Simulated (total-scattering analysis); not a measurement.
# Cooling Ag₄₉Cu₃₅Au₁₆: from the melt to an amorphous solid

The plot shows three simulated samples of Ag₄₉Cu₃₅Au₁₆ that differ in temperature. The method: classical molecular dynamics, EAM universal-3 functions (Foiles, Baskes and Daw, Phys. Rev. B 33, 7983 (1986)). Each curve is an average over some 8 ps. The melt was made from a random start and cooled at 50 K/ps.

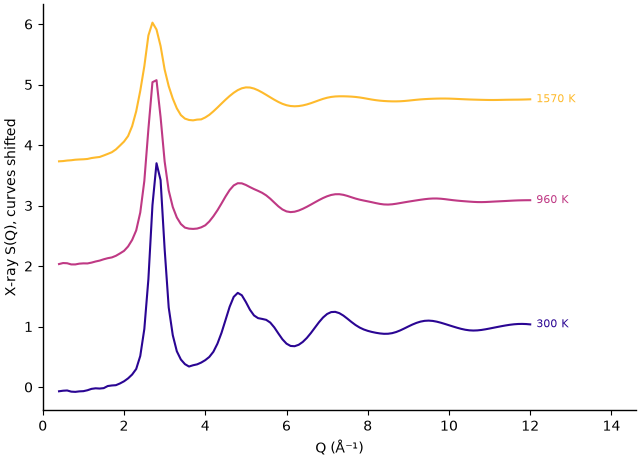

| temperature (K) | density (g/cm³) | highest peak of S(Q) (Å⁻¹) | S there |
| --- | --- | --- | --- |
| 300 | 11.23 | 2.82 | 3.72 |
| 960 | 10.63 | 2.75 | 3.09 |
| 1570 | 9.89 | 2.71 | 2.27 |

On cooling from 1570 to 300 K the highest peak of S(Q) grows from 2.27 to 3.72: the colder the sample, the sharper its local order. The hottest sample is 11.9 % less dense than the coldest. At 300 K the atoms hardly diffuse any more, yet the curve still looks like a liquid's: broad waves and no sharp lines. That is what marks an amorphous solid. So fast a quench leaves no time for crystals; at ordinary rates they may well form. S(Q) may fall below zero in this (Faber–Ziman) form, because a smooth part from the difference between the atoms, ⟨f²⟩ − ⟨f⟩², is taken off first.

The run (LAMMPS, dynamics of 39893 steps in all, Cu139Ag196Au65, 800 atoms) took 34 s on 1 thread of AMD EPYC 9R45 (Zen 5), shared host.
